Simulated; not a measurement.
## Charge state +1 of H_i (bond centre, by Br) in Na3BrO (Pm-3m)

Wanted: the geometry of H_i (bond centre, by Br) at charge +1 in Na3BrO (Pm-3m), and the states that it brings. We take a cell of 60 host atoms with 1 H put in.

Method: plane-wave PAW DFT, PBEsol; relaxation and single points of a defect supercell at fixed charge in a uniform background.

## Step 1: The structure

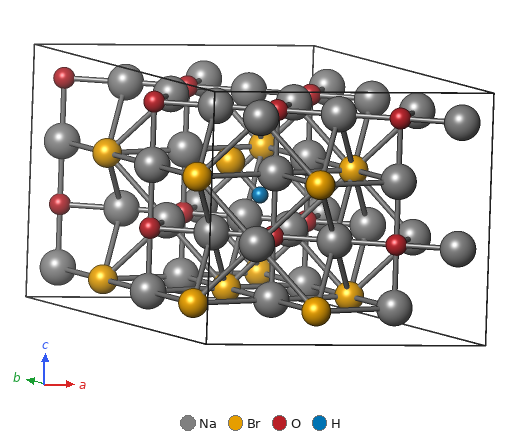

The cell as given, slightly off an axis (sodium grey, bromine orange, oxygen red, hydrogen blue).

The cell holds 61 atoms: 36 Na, 12 Br, 12 O and 1 H. Cell: a = 10.156 Å, b = 12.847 Å, c = 9.084 Å, α = 90.0°, β = 90.0°, γ = 108.4°. It derives from Na3BrO (space group Pm-3m). Nearest the centre at fractional (0.750, 0.625, 0.375): H61 at 0.00 Å, Br57 at 1.60 Å, Na36 at 1.61 Å, Na32 at 2.78 Å, Na24 at 2.78 Å, Na52 at 2.78 Å, Na33 at 2.78 Å, O15 at 2.78 Å. The cell carries charge +1.

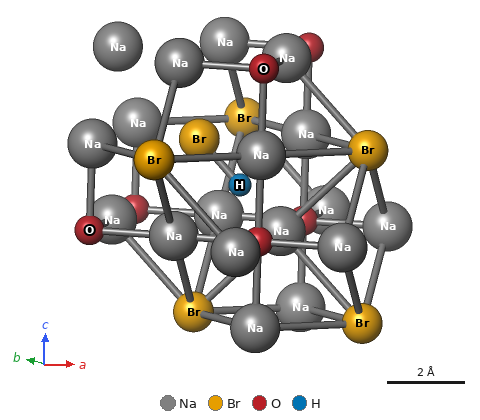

The atoms within 5 Å of the centre. Bonds to atoms that aren't drawn are left out.

Coordinates:

```xyz
61
Lattice="9.0841 4.5420 0.0000 -9.0841 9.0841 0.0000 0.0000 0.0000 9.0841" Properties=species:S:1:pos:R:3 pbc="T T T"
Na    0.0000    2.2710    2.2710
Na    4.5420    2.2710    2.2710
Na    4.5420    6.8130    2.2710
Na   -2.2710    4.5420    2.2710
Na    2.2710    4.5420    2.2710
Na    6.8130    4.5420    2.2710
Na   -2.2710    2.2710    0.0000
Na    2.2710    2.2710    0.0000
Na    2.2710    6.8130    0.0000
Br    0.0000    0.0000    0.0000
Br    0.0000    4.5420    0.0000
Br    4.5420    4.5420    0.0000
O    -2.2710    2.2710    2.2710
O     2.2710    2.2710    2.2710
O     2.2710    6.8130    2.2710
Na    0.0000    2.2710    6.8130
Na    4.5420    2.2710    6.8130
Na    4.5420    6.8130    6.8130
Na   -2.2710    4.5420    6.8130
Na    2.2710    4.5420    6.8130
Na    6.8130    4.5420    6.8130
Na   -2.2710    2.2710    4.5420
Na    2.2710    2.2710    4.5420
Na    2.2710    6.8130    4.5420
Br    0.0000    0.0000    4.5420
Br    0.0000    4.5420    4.5420
Br    4.5420    4.5420    4.5420
O    -2.2710    2.2710    6.8130
O     2.2710    2.2710    6.8130
O     2.2710    6.8130    6.8130
Na   -4.5420    6.8130    2.2710
Na    0.0000    6.8130    2.2710
Na    0.0000   11.3551    2.2710
Na   -6.8130    9.0841    2.2710
Na   -2.2710    9.0841    2.2710
Na    2.2710    9.0841    2.2710
Na   -6.8130    6.8130    0.0000
Na   -2.2710    6.8130    0.0000
Na   -2.2710   11.3551    0.0000
Br   -4.5420    4.5420    0.0000
Br   -4.5420    9.0841    0.0000
Br    0.0000    9.0841    0.0000
O    -6.8130    6.8130    2.2710
O    -2.2710    6.8130    2.2710
O    -2.2710   11.3551    2.2710
Na   -4.5420    6.8130    6.8130
Na    0.0000    6.8130    6.8130
Na    0.0000   11.3551    6.8130
Na   -6.8130    9.0841    6.8130
Na   -2.2710    9.0841    6.8130
Na    2.2710    9.0841    6.8130
Na   -6.8130    6.8130    4.5420
Na   -2.2710    6.8130    4.5420
Na   -2.2710   11.3551    4.5420
Br   -4.5420    4.5420    4.5420
Br   -4.5420    9.0841    4.5420
Br    0.0000    9.0841    4.5420
O    -6.8130    6.8130    6.8130
O    -2.2710    6.8130    6.8130
O    -2.2710   11.3551    6.8130
H     1.1336    9.0841    3.4084
```

The host's dielectric constants go in as inputs: 3.26 for the electrons alone, 9.40 with the ions, from a response run on this crystal (DFPT, PBEsol) at that run's own cell.

The cell's shortest repeat is 9.1 Å.

## Step 2: Relaxation, PBEsol

Each atom starts 0.05 Å or so off its site in a random direction. Forces are taken at one point at (¼, ¼, ¼). The cell holds 1 electron fewer than the neutral one, with a uniform background that keeps it neutral on the whole.

The input, qp1.relax/input.yaml:

```yaml
crystal:
  lattice:
    - [9.08406599, 4.54203299, 0.0]
    - [-4.54203299, 4.54203299, 0.0]
    - [0.0, 0.0, 4.54203299]
  atoms:
    - { symbol: Na, position: [0.16666667, 0.33333333, 0.5] }
    - { symbol: Na, position: [0.5, 0.0, 0.5] }
    - { symbol: Na, position: [0.83333333, 0.66666667, 0.5] }
    - { symbol: Na, position: [0.16666667, 0.83333333, 0.5] }
    - { symbol: Na, position: [0.5, 0.5, 0.5] }
    - { symbol: Na, position: [0.83333333, 0.16666667, 0.5] }
    - { symbol: Na, position: [0.0, 0.5, 0.0] }
    - { symbol: Na, position: [0.33333333, 0.16666667, 0.0] }
    - { symbol: Na, position: [0.66666667, 0.83333333, 0.0] }
    - { symbol: Br, position: [0.0, 0.0, 0.0] }
    - { symbol: Br, position: [0.33333333, 0.66666667, 0.0] }
    - { symbol: Br, position: [0.66666667, 0.33333333, 0.0] }
    - { symbol: O, position: [0.0, 0.5, 0.5] }
    - { symbol: O, position: [0.33333333, 0.16666667, 0.5] }
    - { symbol: O, position: [0.66666667, 0.83333333, 0.5] }
  supercell: [1, 2, 2]
  defects:
    - { interstitial: { symbol: H, position: [0.749859, 0.62507, 0.375211] } }
total_charge: 1
basis:
  ecutwfc: 420
  xc_grid: 2
hamiltonian:
  xc: pbesol
kpoints:
  mp_grid: { grid: [1, 1, 1], shift: [0.25, 0.25, 0.25] }
scf:
  occupations: { method: fixed }
  max_iter: 80
output:
  forces: true
  charged_corrections: { epsilon: 3.26, static_epsilon: 9.4 }
relax:
  f_tol: 0.02
  max_steps: 80
  random_displacement: { amplitude: 0.05, seed: 885 }
checkpoint:
  write: "../qp1.relax.run"
  compress: false
  write_wavefunctions: true
  write_every: 100000
```

Run with:

```sh
dft run input.yaml --threads 4 --pin off --max-ram 7536MiB --backend cpu --events-out ev --progress --plain --runs-dir out
```

Numbers of over 12 decimals in the logs are rounded to 6 here.

What it wrote:

```text
[... repeated set-up lines and file paths are left out, and long positions are rounded to six places ...]
Engine: dft, aarch64-unknown-linux-gnu
Pseudopotentials: kind: paw
Pseudopotential: Na, paw, valence charge 9, recommended cutoff 420 eV (normal), Na.paw
Pseudopotential: Br, paw, valence charge 7, recommended cutoff 420 eV (normal), Br.paw
Pseudopotential: O, paw, valence charge 6, recommended cutoff 420 eV (normal), O.paw
Pseudopotential: H, paw, valence charge 1, recommended cutoff 420 eV (normal), H.paw
Functional definition: PBEsol
  exchange = pbesol_x
  correlation = pbesol_c
Crystal: 61 atoms, lattice volume = 1124.429 Å³
Basis set: ecut = 420 eV, 22007 PW (Γ), exchange–correlation on 144×180×128 points (8 copies of the dense FFT grid, shifted against one another)
Bands: 301, of which v1, the nominal top of the filled ones, is band 240 counted from 1 (239 counted from 0)
Symmetry: 1 space group operations
k-points: 1
Non-local potential: Na, projectors of the file, l = 0: 3, l = 1: 2, l = 2: 1
Non-local potential: Br, projectors of the file, l = 0: 2, l = 1: 2, l = 2: 2
Non-local potential: O, projectors of the file, l = 0: 2, l = 1: 2, l = 2: 1
Non-local potential: H, projectors of the file, l = 0: 2, l = 1: 1
PAW form: soft (Blöchl's): semilocal exchange-correlation on the pseudo side does not see the compensation charge
PAW frozen core: Na, regenerated for the run's functional, and the local potential with it (the file was generated under x = pbe(κ = 0.804, μ = 0.219515), c = pbe(β = 0.066725))
PAW frozen core: Br, regenerated for the run's functional, and the local potential with it (the file was generated under x = pbe(κ = 0.804, μ = 0.219515), c = pbe(β = 0.066725))
PAW frozen core: O, regenerated for the run's functional, and the local potential with it (the file was generated under x = pbe(κ = 0.804, μ = 0.219515), c = pbe(β = 0.066725))
PAW one-centre angular grid: Na, 110 points (default); XC on 64 Gauss nodes
PAW one-centre angular grid: Br, 110 points (default); XC on 64 Gauss nodes
PAW one-centre angular grid: O, 110 points (default); XC on 64 Gauss nodes
PAW one-centre angular grid: H, 110 points (default); XC on 64 Gauss nodes
Initial density: superposition of atomic densities (neutral atoms scaled as one to the charged cell's electrons: chi_scale 0, normalization atom), corrected by the library's trained network
Initial wavefunctions: pseudopotential atomic-orbital guess
Functional: x = pbesol(κ = 0.804, μ = 0.123457), c = pbesol(β = 0.046)
SCF iter   1: F=—  HF=-92768.366539 eV  |F-HF|=—  |Δ(HF+E_count)|=         —  Δρ=6.83e-3  dr2=1.18e0  ethr=1.77e-3  ⟨swp⟩=5.0  Hψ=871  notcnv=0  defer=59
preconditioner: auto → Resta (q_TF=auto, 2.367 Å⁻¹)  ε∞=3.0  [insulator: Δε(μ)=1.591 eV  Ē_g=10.898 eV  n_scr=252 (ndim 8)  ℏωp=15.3 eV  f_vac=0.013  ε∞_Penn≈3.0]
SCF iter   2: F=—  HF=-92768.004214 eV  |F-HF|=—  |Δ(HF+E_count)|=   3.62e-1  Δρ=2.74e-3  dr2=2.06e-1  ethr=2.46e-4  ⟨swp⟩=3.0  Hψ=419  notcnv=0  defer=59
SCF iter   3: F=—  HF=-92767.939947 eV  |F-HF|=—  |Δ(HF+E_count)|=   6.43e-2  Δρ=2.33e-3  dr2=6.74e-2  ethr=4.30e-5  ⟨swp⟩=3.0  Hψ=528  notcnv=0  defer=59
SCF iter   4: F=—  HF=-92767.929434 eV  |F-HF|=—  |Δ(HF+E_count)|=   1.05e-2  Δρ=1.26e-3  dr2=2.11e-2  ethr=1.40e-5  ⟨swp⟩=2.0  Hψ=342  notcnv=0  defer=59
SCF iter   5: F=—  HF=-92767.926074 eV  |F-HF|=—  |Δ(HF+E_count)|=   3.36e-3  Δρ=5.98e-4  dr2=5.02e-3  ethr=4.40e-6  ⟨swp⟩=2.0  Hψ=342  notcnv=0  defer=59
SCF iter   6: F=—  HF=-92767.923961 eV  |F-HF|=—  |Δ(HF+E_count)|=   2.11e-3  Δρ=2.13e-4  dr2=6.84e-4  ethr=1.05e-6  ⟨swp⟩=2.0  Hψ=380  notcnv=0  defer=59
SCF iter   7: F=—  HF=-92767.923908 eV  |F-HF|=—  |Δ(HF+E_count)|=   5.30e-5  Δρ=6.41e-5  dr2=5.19e-5  ethr=1.42e-7  ⟨swp⟩=2.0  Hψ=322  notcnv=0  defer=59
SCF iter   8: F=—  HF=-92767.923920 eV  |F-HF|=—  |Δ(HF+E_count)|=   1.25e-5  Δρ=5.39e-5  dr2=3.51e-5  ethr=2.08e-9  ⟨swp⟩=5.0  Hψ=930  notcnv=0
SCF iter   9: F=-92767.923917 eV  HF=-92767.923916 eV  |F-HF|=4.05e-7  |Δ(HF+E_count)|=   3.54e-6  Δρ=1.15e-5  dr2=1.29e-6  ethr=2.08e-9  ⟨swp⟩=2.0  Hψ=773  notcnv=0
SCF 1 converged in 9 iterations: F = -92767.923917 eV  dr2 = 1.29e-6
  greatest PAW one-centre occupation: 1.000 electrons in one spin orbital (limit 2), on the Na atom at site 35 (counted from 0), in its partial waves of l = 1
relax step   1: F+E_penalty+E_count = -92767.92391684 eV  Δ(F+E_penalty+E_count) = +0.000e0 eV  max|allowed force component| = 2.249e0 eV/Å  Δτ_max = 0.0000 Å  (9 SCF iters, dr2 threshold 1.00e-5 eV, accepted)
[... the SCF cycles and remarks between the steps are left out from here to the last step ...]
relax step   2: F+E_penalty+E_count = -92768.87856751 eV  Δ(F+E_penalty+E_count) = -9.547e-1 eV  max|allowed force component| = 1.470e0 eV/Å  Δτ_max = 0.1946 Å  (7 SCF iters, dr2 threshold 1.00e-4 eV, accepted)
relax step   3: F+E_penalty+E_count = -92769.29667114 eV  Δ(F+E_penalty+E_count) = -4.181e-1 eV  max|allowed force component| = 3.682e-1 eV/Å  Δτ_max = 0.1921 Å  (6 SCF iters, dr2 threshold 1.00e-4 eV, accepted)
relax step   4: F+E_penalty+E_count = -92769.39887960 eV  Δ(F+E_penalty+E_count) = -1.022e-1 eV  max|allowed force component| = 3.514e-1 eV/Å  Δτ_max = 0.1986 Å  (7 SCF iters, dr2 threshold 8.51e-6 eV, accepted)
relax step   5: F+E_penalty+E_count = -92769.50269611 eV  Δ(F+E_penalty+E_count) = -1.038e-1 eV  max|allowed force component| = 4.328e-1 eV/Å  Δτ_max = 0.1959 Å  (7 SCF iters, dr2 threshold 7.75e-6 eV, accepted)
relax step   6: F+E_penalty+E_count = -92769.64223073 eV  Δ(F+E_penalty+E_count) = -1.395e-1 eV  max|allowed force component| = 4.646e-1 eV/Å  Δτ_max = 0.1956 Å  (6 SCF iters, dr2 threshold 1.00e-4 eV, accepted)
relax step   7: F+E_penalty+E_count = -92769.85726281 eV  Δ(F+E_penalty+E_count) = -2.150e-1 eV  max|allowed force component| = 7.344e-1 eV/Å  Δτ_max = 0.1906 Å  (6 SCF iters, dr2 threshold 1.00e-4 eV, accepted)
relax step   8: F+E_penalty+E_count = -92770.23587099 eV  Δ(F+E_penalty+E_count) = -3.786e-1 eV  max|allowed force component| = 1.325e0 eV/Å  Δτ_max = 0.1999 Å  (6 SCF iters, dr2 threshold 1.00e-4 eV, accepted)
relax step   9: F+E_penalty+E_count = -92771.00397709 eV  Δ(F+E_penalty+E_count) = -7.681e-1 eV  max|allowed force component| = 2.042e0 eV/Å  Δτ_max = 0.1948 Å  (6 SCF iters, dr2 threshold 1.00e-4 eV, accepted)
relax step  10: F+E_penalty+E_count = -92771.92263922 eV  Δ(F+E_penalty+E_count) = -9.187e-1 eV  max|allowed force component| = 1.178e0 eV/Å  Δτ_max = 0.1950 Å  (7 SCF iters, dr2 threshold 1.00e-4 eV, accepted)
relax step  11: F+E_penalty+E_count = -92771.98546886 eV  Δ(F+E_penalty+E_count) = -6.283e-2 eV  max|allowed force component| = 3.812e0 eV/Å  Δτ_max = 0.1950 Å  (6 SCF iters, dr2 threshold 1.00e-4 eV, accepted)
relax step  12: F+E_penalty+E_count = -92772.39184411 eV  Δ(F+E_penalty+E_count) = -4.064e-1 eV  max|allowed force component| = 4.732e-1 eV/Å  Δτ_max = 0.1906 Å  (6 SCF iters, dr2 threshold 1.00e-4 eV, accepted)
relax step  13: F+E_penalty+E_count = -92772.48341872 eV  Δ(F+E_penalty+E_count) = -9.157e-2 eV  max|allowed force component| = 2.498e-1 eV/Å  Δτ_max = 0.1953 Å  (6 SCF iters, dr2 threshold 1.40e-5 eV, accepted)
relax step  14: F+E_penalty+E_count = -92772.51404946 eV  Δ(F+E_penalty+E_count) = -3.063e-2 eV  max|allowed force component| = 9.766e-2 eV/Å  Δτ_max = 0.1827 Å  (7 SCF iters, dr2 threshold 3.90e-6 eV, accepted)
relax step  15: F+E_penalty+E_count = -92772.52351106 eV  Δ(F+E_penalty+E_count) = -9.462e-3 eV  max|allowed force component| = 2.846e-2 eV/Å  Δτ_max = 0.0406 Å  (6 SCF iters, dr2 threshold 1.46e-6 eV, accepted)
SCF iter   1: F=—  HF=-92772.525857 eV  |F-HF|=—  |Δ(HF+E_count)|=         —  Δρ=3.99e-4  dr2=1.20e-3  ethr=2.29e-6  ⟨swp⟩=5.0  Hψ=611  notcnv=0  defer=59
SCF iter   2: F=—  HF=-92772.525441 eV  |F-HF|=—  |Δ(HF+E_count)|=   4.15e-4  Δρ=1.98e-4  dr2=2.80e-4  ethr=2.50e-7  ⟨swp⟩=3.0  Hψ=526  notcnv=0  defer=59
SCF iter   3: F=—  HF=-92772.525338 eV  |F-HF|=—  |Δ(HF+E_count)|=   1.03e-4  Δρ=6.59e-5  dr2=4.77e-5  ethr=5.84e-8  ⟨swp⟩=2.0  Hψ=448  notcnv=0  defer=57
SCF iter   4: F=—  HF=-92772.524112 eV  |F-HF|=—  |Δ(HF+E_count)|=   1.23e-3  Δρ=2.84e-5  dr2=8.50e-6  ethr=9.95e-9  ⟨swp⟩=2.0  Hψ=482  notcnv=0  defer=57
SCF iter   5: F=—  HF=-92772.524111 eV  |F-HF|=—  |Δ(HF+E_count)|=   1.01e-6  Δρ=7.75e-6  dr2=5.78e-7  ethr=1.77e-9  ⟨swp⟩=2.0  Hψ=323  notcnv=0  defer=57
SCF iter   6: F=—  HF=-92772.524111 eV  |F-HF|=—  |Δ(HF+E_count)|=   2.20e-7  Δρ=5.79e-6  dr2=3.49e-7  ethr=2.08e-11  ⟨swp⟩=5.0  Hψ=882  notcnv=0
SCF iter   7: F=-92772.524111 eV  HF=-92772.524111 eV  |F-HF|=5.38e-10  |Δ(HF+E_count)|=   4.28e-8  Δρ=9.40e-7  dr2=8.69e-9  ethr=2.08e-11  ⟨swp⟩=3.0  Hψ=885  notcnv=0
SCF 16 converged in 7 iterations: F = -92772.524111 eV  dr2 = 8.69e-9
relax step  16: F+E_penalty+E_count = -92772.52411133 eV  Δ(F+E_penalty+E_count) = -6.003e-4 eV  max|allowed force component| = 9.135e-3 eV/Å  Δτ_max = 0.0103 Å  (7 SCF iters, accepted)
NSCF: frozen V_eff on 1 k-points
the band table was solved once a step of the walk had ended and its energy, with any forces and stress, was formed, with the checks that follow a solve (1271 applications of the Hamiltonian). They found nothing against the state; [...]
SCF converged after 7 iterations
Free energy (F): -92772.524111 eV
Harris-Foulkes:  -92772.524111 eV  (|F-HF|=5.38e-10)
Internal energy: -92772.524111 eV  (E = F + TS)
E sigma→0 (E₀):  -92772.524111 eV
Fermi energy:    3.553853 eV
--- Per-component energies (eV) ---
  E_band       = -7597.947376
  E_kinetic    = 8073.964116
  E_local      = -53967.499219  (includes V_loc(G=0)·N_el)
  E_nonlocal   = 5605.753605
  E_hartree    = 19420.802718
  E_xc         = -5423.374927
  E_vxc        = -4193.218170  (∫ρ·V_xc dr)
  E_paw        = -37378.423962  (= ΣΔE_a)
  E_vpaw       = -1958.575142  (= ΣTr[D̂ρ^β])
  E_aug_tail   = 0.026827  (compensation charges beyond the density's cutoff)
  E_ewald      = -29107.272944
  E_core_change = 3.499675  (= ΣΔE_core)
  E_smearing   = -0.000000  (= −TS)
  E_closure    = 0.000000  (closes the sum)
  E_deformation_potential = 11.438011  (in the stress; not in F)
  Σ components = -92772.524111   (vs F -92772.524111, Δ=0.00e0)
--- Forces (eV/Å), atoms counted from 1 ---
  atom   1  Na    -0.00100807     0.00510827     0.00015861
  atom   2  Na    -0.00170447     0.00432236     0.00076219
  [... 12 atoms left out ...]
  atom  15  O     -0.00021923     0.00485631    -0.00010281
  [... 8 atoms left out ...]
  atom  24  Na     0.00021201    -0.00123568    -0.00002256
  [... 7 atoms left out ...]
  atom  32  Na     0.00127794    -0.00376286     0.00005802
  atom  33  Na    -0.00233327     0.00045311    -0.00017223
  [... 2 atoms left out ...]
  atom  36  Na     0.00185132    -0.00648162     0.00003589
  [... 6 atoms left out ...]
  atom  43  O     -0.00337574    -0.00136422     0.00061295
  [... 7 atoms left out ...]
  atom  51  Na     0.00181098    -0.00377813    -0.00094826
  atom  52  Na     0.00085915    -0.00121048     0.00308740
  [... 4 atoms left out ...]
  atom  57  Br     0.00281852     0.00747140    -0.00421751
  [... 3 atoms left out ...]
  atom  61  H      0.00187867     0.00179319    -0.00114757
  max |Σ_I F_I| component: 6.41e-5 eV/Å
--- Charged-cell corrections in eV (Makov–Payne, q = +1.000 e, ε = 9.400) ---
  F (periodic)     = -92772.524111  (uncorrected; the corrections below are reported, never added to it)
  E_corr1          = +0.204511  (monopole, q²α_M/2εL)
  F Makov-Payne    = -92772.319600  (F + E_corr1; no measured alignment; for a localised charge, not one spread in a band: unchecked)
  no potential alignment in this run, which stands beside a crystal: run the host's input off dft write-host-input, and read the two finished runs by dft place-levels (neither reads a slab, a wire or a sheet, whose cell leaves a vacuum)
--- Band table (eV) ---
  k-point 0: bands = ["-46.9300", "-46.9078", "-46.8711", "-46.8686", [... 293 left out ...] "11.2628", "11.2801", "11.3157", "11.3353"]
--- Relaxed structure (16 steps of the walk, 16 accepted, 0 SCFs on fresh bases) ---
  F+E_penalty+E_count = -92772.52411133 eV   max|allowed force component| = 9.135e-3 eV/Å
  atoms:
    - { symbol: Na, position: [0.162007, 0.165992, 0.250334] }
    - { symbol: Na, position: [0.493345, 0.000694, 0.253621] }
    [... 12 atoms left out ...]
    - { symbol: O, position: [0.660007, 0.408164, 0.248319] }
    [... 8 atoms left out ...]
    - { symbol: Na, position: [0.665463, 0.414132, 0.499211] }
    [... 7 atoms left out ...]
    - { symbol: Na, position: [0.499216, 0.496926, 0.251516] }
    - { symbol: Na, position: [0.825331, 0.849788, 0.234409] }
    [... 2 atoms left out ...]
    - { symbol: Na, position: [0.827848, 0.561532, 0.234240] }
    [... 6 atoms left out ...]
    - { symbol: O, position: [-0.007253, 0.747047, 0.256392] }
    [... 7 atoms left out ...]
    - { symbol: Na, position: [0.832267, 0.581559, 0.750700] }
    - { symbol: Na, position: [0.021183, 0.754464, 0.522956] }
    [... 4 atoms left out ...]
    - { symbol: Br, position: [0.696967, 0.673631, 0.477030] }
    [... 3 atoms left out ...]
    - { symbol: H, position: [0.909763, 0.726695, 0.318524] }
```

Wall time 3.4 min (4 threads of Arm Neoverse V2, shared host); peak memory 2 GiB; 13 min of CPU time.

The steps of the relaxation:

```csv
step,energy less that of the first step (eV),largest force component (eV/Å)
1,0.0000,2.2486
2,-0.9547,1.4699
3,-1.3728,0.3682
4,-1.4750,0.3514
5,-1.5788,0.4328
6,-1.7183,0.4646
7,-1.9333,0.7344
8,-2.3120,1.3247
9,-3.0801,2.0418
10,-3.9987,1.1783
11,-4.0616,3.8120
12,-4.4679,0.4732
13,-4.5595,0.2498
14,-4.5901,0.0977
15,-4.5996,0.0285
16,-4.6002,0.0091
```

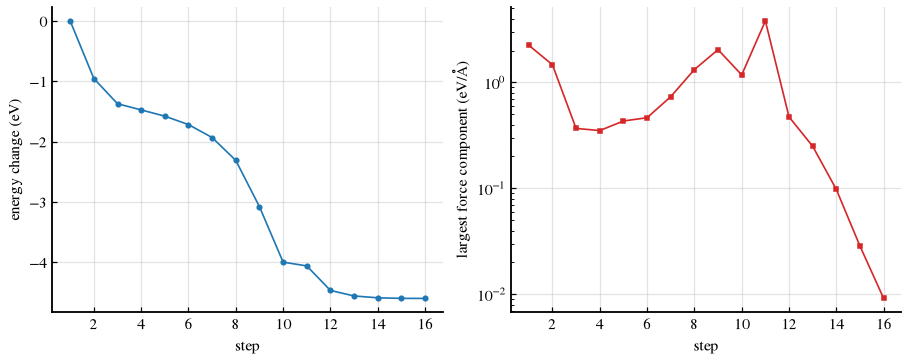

Energy and largest force along the relaxation.

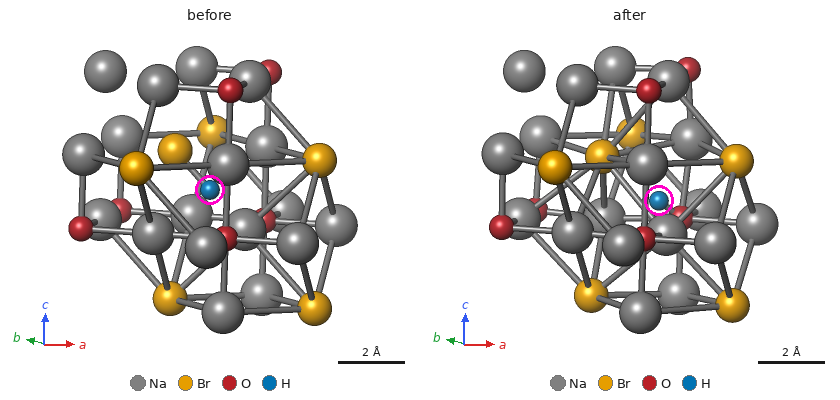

Before and after: the atoms that start within 5 Å of the centre. H61, which moves most, is ringed if it is among them. Bonds to atoms that aren't drawn are left out.

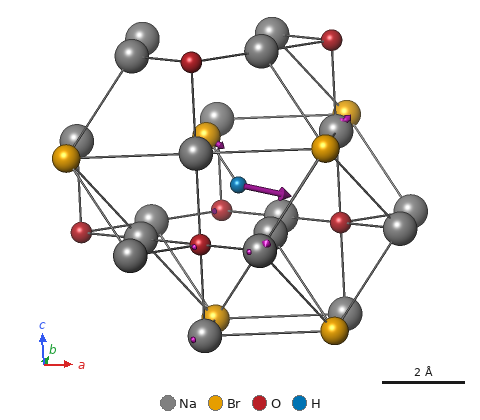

Displacements in the relaxation from the typed sites near the centre, scaled, the mean shift taken out; the longest in the cell stands for 1.80 Å. Bonds to atoms that aren't drawn are left out.

The atoms that moved most (Å, from the sites as typed, ahead of the random displacement, the mean shift of all atoms taken out):

```csv
atom,dx,dy,dz,length
H61,0.529,1.644,-0.514,1.802
Br57,0.212,0.196,-0.208,0.355
Na36,0.148,-0.228,-0.143,0.307
Na52,0.152,0.132,0.209,0.290
Na33,-0.222,0.108,-0.141,0.285
Br41,-0.097,-0.128,0.122,0.202
Na9,-0.002,-0.154,-0.021,0.155
Na39,-0.141,-0.024,-0.019,0.144
```

The largest force component ends at 0.0091 eV/Å, within the tolerance of 0.02 eV/Å. The energy fell by 4.60 eV, counted from the randomly displaced start.

Neighbours of H61 at the end:

```csv
atom,distance (Å)
O43,0.979
Na52,2.145
Na36,2.160
Na33,2.163
Br57,2.505
Na37,3.010
Na34,3.049
Na31,3.083
```

Among the atoms that came to bonding distance: O43–H61 0.98 Å (from 2.78).

(Part 1 of 2 ends here.)

[Logs are printed without paths, hosts, clocks, repeated set-up lines and the standing remarks that a program may print on its own settings, such as how far it seeks lower states.]

[Hosts, paths, dates, database ids (printed as entryN), source tags and the programs' standing remarks are cut or masked in the printed files.]

[A defect's name tells the site on which it was built; relaxed atoms can leave that site.]

[For some hosts the program warned that the k-mesh of the response run may be too coarse for force constants and the static dielectric constant; such warnings are not shown here.]
